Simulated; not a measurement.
# Field-gradient calculation, with input and output: Ti$_{2}$AlC

System: Ti$_{2}$AlC (8 atoms in the cell).
Method: DFT PBE, scalar-relativistic, plane waves, PAW, no spin polarisation.

The structure derives from a Materials Project entry.

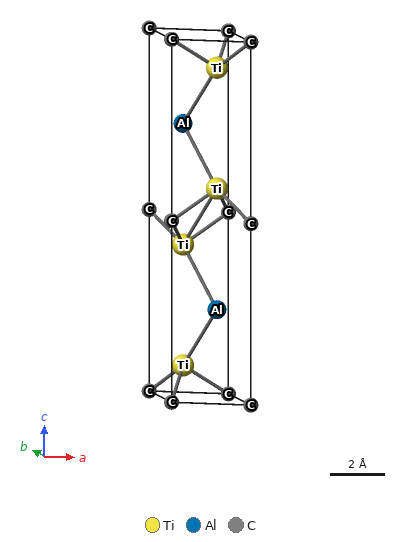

*The structure (ball-and-stick view of the cell of the calculation, seen slightly off an axis).*

Input:
```yaml
crystal:
  lattice:
    - [3.0648559846, 0.0, 0.0]
    - [-1.5324279923, 2.6542431416, 0.0]
    - [0.0, 0.0, 13.7581110149]
  atoms:
    - { symbol: Ti, position: [0.3333333333, 0.6666666667, 0.0835069947] }
    - { symbol: Ti, position: [0.6666666667, 0.3333333333, 0.5835069947] }
    - { symbol: Ti, position: [0.6666666667, 0.3333333333, 0.9164930053] }
    - { symbol: Ti, position: [0.3333333333, 0.6666666667, 0.4164930053] }
    - { symbol: Al, position: [0.3333333333, 0.6666666667, 0.75] }
    - { symbol: Al, position: [0.6666666667, 0.3333333333, 0.25] }
    - { symbol: C, position: [0.0, 0.0, 0.0] }
    - { symbol: C, position: [0.0, 0.0, 0.5] }
basis:
  ecutwfc: 420
kpoints:
  mp_grid: { grid: [15, 15, 4] }
hamiltonian:
  xc: pbe
scf:
  occupations: { method: fermi_dirac, width: 0.15 }
output:
  forces: true
  stress: true
  eigenvalues: true
  efg: {}
checkpoint:
  read: start.run
  write: ck
  compress: false
  write_wavefunctions: false
  write_every: 100000
```

Machine: 2 threads of an Arm (aarch64) CPU, shared host.

Command:
```bash
dft run input.yaml --threads 2 --pin off --max-ram 5120MiB --backend cpu --events-out ev --progress --plain --runs-dir out
```

The program's output:
```
band count auto-derived: 40 (N_el = 62.0; filled up to band 31; 39 by the electrons, moments and atoms)
Engine: dft, aarch64-unknown-linux-gnu
Pseudopotentials: kind: paw
Pseudopotential: Ti, paw, valence charge 12, recommended cutoff 420 eV (normal), Ti.paw
Pseudopotential: Al, paw, valence charge 3, recommended cutoff 420 eV (normal), Al.paw
Pseudopotential: C, paw, valence charge 4, recommended cutoff 420 eV (normal), C.paw
Functional definition: PBE
  parameter kappa = 0.804
  parameter beta = 0.06672455060314922
  exchange = pbe_x(kappa = kappa, mu = beta*pi^2/3)
  correlation = pbe_c(beta = beta)
Crystal: 8 atoms, lattice volume = 111.920 Å³
Basis set: ecut = 420 eV, 2181 PW (Γ), exchange–correlation on 48×48×192 points (8 copies of the dense FFT grid, shifted against one another)
Bands: 40, of which v1, the nominal top of the filled ones, is band 31 counted from 1 (30 counted from 0)
Symmetry: 24 space group operations
Space group: P63/mmc (ITA 194), of the structure as read, at distance tolerance 4.8e-5 Å
k-points: 81 of 900
Non-local potential: Ti, projectors of the file, l = 0: 3, l = 1: 2, l = 2: 3, l = 3: 1
Non-local potential: Al, projectors of the file, l = 0: 2, l = 1: 2, l = 2: 1
Non-local potential: C, projectors of the file, l = 0: 2, l = 1: 2, l = 2: 1
PAW form: soft (Blöchl's): semilocal exchange-correlation on the pseudo side does not see the compensation charge
PAW one-centre angular grid: Ti, 590 points (default); XC on 64 Gauss nodes
PAW one-centre angular grid: Al, 110 points (default); XC on 64 Gauss nodes
PAW one-centre angular grid: C, 110 points (default); XC on 64 Gauss nodes
Initial density: read from a saved state, or passed on in memory by an earlier SCF of this step, an earlier step, the calling program or the single point that the run made first
Initial wavefunctions: pseudopotential atomic-orbital guess
Functional: x = pbe(κ = 0.804, μ = 0.2195149727645171), c = pbe(β = 0.06672455060314922)
iter 1 solved again at ethr=3.55e-8 eV; its pass at ethr=3.10e-3 eV (dr2=2.20e-5 eV) is discarded
SCF iter   1: F=—  HF=-11581.393706 eV  |F-HF|=—  |Δ(HF+E_count)|=         —  Δρ=1.74e-7  dr2=2.41e-11  ethr=3.55e-8  ⟨swp⟩=3.3  Hψ=20577  notcnv=0
eigensolver tolerance schedule: the retry pair's looser diagonalisation over-reported the residual by 912530.58 of it (diagonalisation noise at an unbounded share of the residual, at the tolerance the schedule requests for it); recorded, not acted on — ethr = c·dr2/N_el stays at c = 1.0e-1
preconditioner: auto → Kerker (q_TF=auto, 2.473 Å⁻¹)  [metal: Δε(μ)=0.034 eV  Ē_g=5.500 eV  σ=0.150 eV  W_gap=0.06  n_scr=28 (ndim 8)  ℏωp=19.2 eV  f_vac=0.000  D(μ)=3.17/eV (n_scr^D=8)]
iter 2 did not close the SCF: its close was put off for the readings that it lacked (scf_convergence_deferred on its scf_iter line)
SCF iter   2: F=-11581.393706 eV  HF=-11581.393706 eV  |F-HF|=3.64e-12  |Δ(HF+E_count)|=   7.56e-8  Δρ=9.43e-8  dr2=8.93e-12  ethr=1.00e-12  ⟨swp⟩=3.7  Hψ=7486  notcnv=0
iter 3 did not close the SCF: its close was put off for the readings that it lacked (scf_convergence_deferred on its scf_iter line)
SCF iter   3: F=-11581.393706 eV  HF=-11581.393706 eV  |F-HF|=0.00e0  |Δ(HF+E_count)|=  1.82e-11  Δρ=5.85e-8  dr2=3.01e-12  ethr=1.00e-12  ⟨swp⟩=1.0  Hψ=3240  notcnv=0
iter 4 did not close the SCF: its close was put off for the readings that it lacked (scf_convergence_deferred on its scf_iter line)
SCF iter   4: F=-11581.393706 eV  HF=-11581.393706 eV  |F-HF|=3.64e-12  |Δ(HF+E_count)|=  3.64e-12  Δρ=3.45e-8  dr2=9.75e-13  ethr=1.00e-12  ⟨swp⟩=1.0  Hψ=3240  notcnv=0
iter 5 did not close the SCF: its close was put off for the readings that it lacked (scf_convergence_deferred on its scf_iter line)
SCF iter   5: F=-11581.393706 eV  HF=-11581.393706 eV  |F-HF|=3.64e-12  |Δ(HF+E_count)|=  3.64e-12  Δρ=2.33e-8  dr2=4.29e-13  ethr=1.00e-12  ⟨swp⟩=1.0  Hψ=3240  notcnv=0
SCF iter   6: F=-11581.393706 eV  HF=-11581.393706 eV  |F-HF|=5.46e-12  |Δ(HF+E_count)|=  5.46e-12  Δρ=1.97e-8  dr2=3.14e-13  ethr=1.00e-12  ⟨swp⟩=1.6  Hψ=7389  notcnv=0
SCF 1 converged in 6 iterations: F = -11581.393706 eV  dr2 = 3.14e-13
  greatest PAW one-centre occupation: 0.999 electrons in one spin orbital (limit 2), on the Ti atom at site 3 (counted from 0), in its partial waves of l = 0
SCF converged after 6 iterations
Free energy (F): -11581.393706 eV
Harris-Foulkes:  -11581.393706 eV  (|F-HF|=5.46e-12)
Internal energy: -11581.146604 eV  (E = F + TS)
E sigma→0 (E₀):  -11581.270155 eV
Entropy (-TS):   -0.247102 eV (-30.888 meV/atom)
Fermi energy:    11.434337 eV
--- Per-component energies (eV) ---
  E_band       = -640.236760
  E_kinetic    = 1315.604117
  E_local      = -5575.131535  (includes V_loc(G=0)·N_el)
  E_nonlocal   = 100.596169
  E_hartree    = 2444.402377
  E_xc         = -569.436481
  E_vxc        = -670.273045  (∫ρ·V_xc dr)
  E_paw        = -5320.740180  (= ΣΔE_a)
  E_vpaw       = -699.837731  (= ΣTr[D̂ρ^β])
  E_aug_tail   = 0.000522  (compensation charges beyond the density's cutoff)
  E_ewald      = -3976.441592
  E_smearing   = -0.247102  (= −TS)
  E_closure    = 0.000000  (closes the sum)
  Σ components = -11581.393706   (vs F -11581.393706, Δ=0.00e0)
--- Forces (eV/Å), atoms counted from 1 ---
  atom   1  Ti     0.00000000    -0.00000000    -0.00009298
  atom   2  Ti    -0.00000000     0.00000000    -0.00009298
  atom   3  Ti     0.00000000     0.00000000     0.00009298
  atom   4  Ti    -0.00000000    -0.00000000     0.00009298
  atom   5  Al     0.00000000    -0.00000000     0.00000000
  atom   6  Al     0.00000000    -0.00000000     0.00000000
  atom   7  C     -0.00000000     0.00000000     0.00000000
  atom   8  C     -0.00000000     0.00000000     0.00000000
  max |Σ_I F_I| component: 2.08e-17 eV/Å
--- Stress (GPa, compression-positive) ---
       -0.001112       0.000000       0.000000
       -0.000000      -0.001112       0.000000
        0.000000       0.000000       0.004045
  P = ⅓ Tr σ = 0.0006 GPa (0.006 kbar)
--- PAW observables at the nuclei: V_zz in 10²¹ V/m², potentials from the cell's mean, atoms counted from 1 ---
  atom   1  Ti V_zz =    +2.349753   η = 0.0000   by run symmetry: allowed
            electrostatic potential = -2530.049229 V   contact ρ = none
  atom   2  Ti V_zz =    +2.349753   η = 0.0000   by run symmetry: allowed
            electrostatic potential = -2530.049229 V   contact ρ = none
  atom   3  Ti V_zz =    +2.349753   η = 0.0000   by run symmetry: allowed
            electrostatic potential = -2530.049229 V   contact ρ = none
  atom   4  Ti V_zz =    +2.349753   η = 0.0000   by run symmetry: allowed
            electrostatic potential = -2530.049229 V   contact ρ = none
  atom   5  Al V_zz =    -4.566018   η = 0.0000   by run symmetry: allowed
            electrostatic potential = -1232.921672 V   contact ρ = none
  atom   6  Al V_zz =    -4.566018   η = 0.0000   by run symmetry: allowed
            electrostatic potential = -1232.921672 V   contact ρ = none
  atom   7  C  V_zz =    +0.270195   η = 0.0000   by run symmetry: allowed
            electrostatic potential = -419.459313 V   contact ρ = none
  atom   8  C  V_zz =    +0.270195   η = 0.0000   by run symmetry: allowed
            electrostatic potential = -419.459313 V   contact ρ = none
--- Band table (eV; the first three rows and the last of 81) ---
  k-point 0: bands = ["-45.1278", "-45.1278", "-45.0580", "-45.0580", "-21.6518", "-21.6497", "-21.2736", "-21.2713", "-21.1889", "-21.1889", "-21.1888", "-21.1888", "-21.1402", "-21.1402", "-21.1401", "-21.1401", "0.2151", "0.2895", "3.5401", "4.0022", "6.0890", "7.0213", "9.1218", "9.1329", "9.1329", "9.1363", "9.1363", "10.0587", "11.8030", "12.1159", "12.3251", "12.3251", "12.3438", "12.3438", "13.2143", "13.2143", "13.2593", "13.2593", "14.0383", "14.0383"]
  k-point 1: bands = ["-45.1278", "-45.1278", "-45.0580", "-45.0580", "-21.6515", "-21.6500", "-21.2733", "-21.2716", "-21.1889", "-21.1889", "-21.1888", "-21.1888", "-21.1402", "-21.1402", "-21.1402", "-21.1402", "0.2256", "0.2781", "3.5977", "3.9207", "6.2214", "6.8684", "9.1335", "9.1335", "9.1358", "9.1358", "9.2751", "9.9251", "11.8634", "12.0807", "12.3278", "12.3278", "12.3411", "12.3411", "13.2206", "13.2206", "13.2524", "13.2524", "14.0468", "14.0468"]
  k-point 2: bands = ["-45.1278", "-45.1278", "-45.0580", "-45.0580", "-21.6507", "-21.6507", "-21.2724", "-21.2724", "-21.1888", "-21.1888", "-21.1888", "-21.1888", "-21.1402", "-21.1402", "-21.1402", "-21.1402", "0.2514", "0.2514", "3.7480", "3.7480", "6.5361", "6.5361", "9.1347", "9.1347", "9.1347", "9.1347", "9.6088", "9.6088", "11.9839", "11.9839", "12.3344", "12.3344", "12.3344", "12.3344", "13.2362", "13.2362", "13.2362", "13.2362", "14.0670", "14.0670"]
  k-point 80: bands = ["-45.0404", "-45.0404", "-45.0403", "-45.0403", "-21.5126", "-21.5126", "-21.5121", "-21.5121", "-21.5025", "-21.5025", "-21.3460", "-21.3460", "-21.2763", "-21.2763", "-21.2758", "-21.2758", "1.8189", "1.8189", "7.6068", "7.6068", "7.6559", "7.6559", "8.7017", "8.7017", "9.1783", "9.1783", "9.8891", "9.8891", "10.2050", "10.2050", "10.7166", "10.7166", "11.7789", "11.7789", "13.1706", "13.1706", "13.8194", "13.8194", "14.1765", "14.1765"]
```

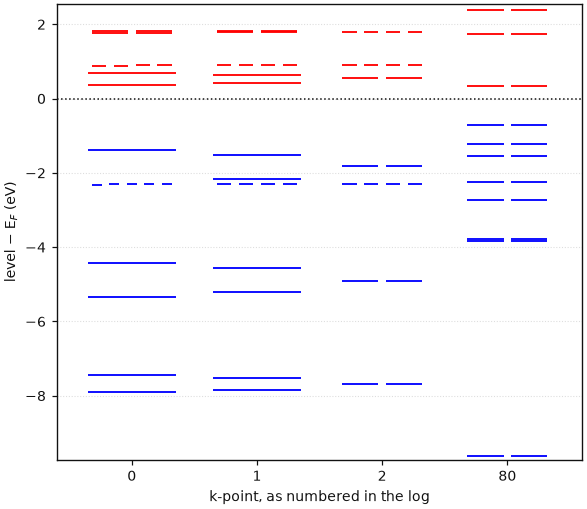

*Kohn–Sham levels near the Fermi level (dotted) at the few k-points that the log prints; levels within 0.02 eV of each other stand side by side.*

The system is metallic on the full mesh.

Summary:

| quantity | value |
| --- | --- |
| outcome | converged |
| space group (tolerance 0.01 Å) | P6₃/mmc (194) |
| electrons treated | 62 |
| free energy | −11581.3937 eV |
| Fermi energy | 11.434 eV |
| gap on the k-point mesh | none (metallic) |
| pressure | 0.00 GPa |
| field gradient V_zz (10²¹ V/m²) | Ti 2.35, Ti 2.35, Ti 2.35, Ti 2.35, Al −4.57, Al −4.57, C 0.27, C 0.27 |
| largest force (length of the vector) | under 0.001 eV/Å |
| wall time | 11 s (CPU time 20 s) |
| peak memory | 0.58 GiB |

Remarks:

Results for this metal are sensitive to the k-point mesh.
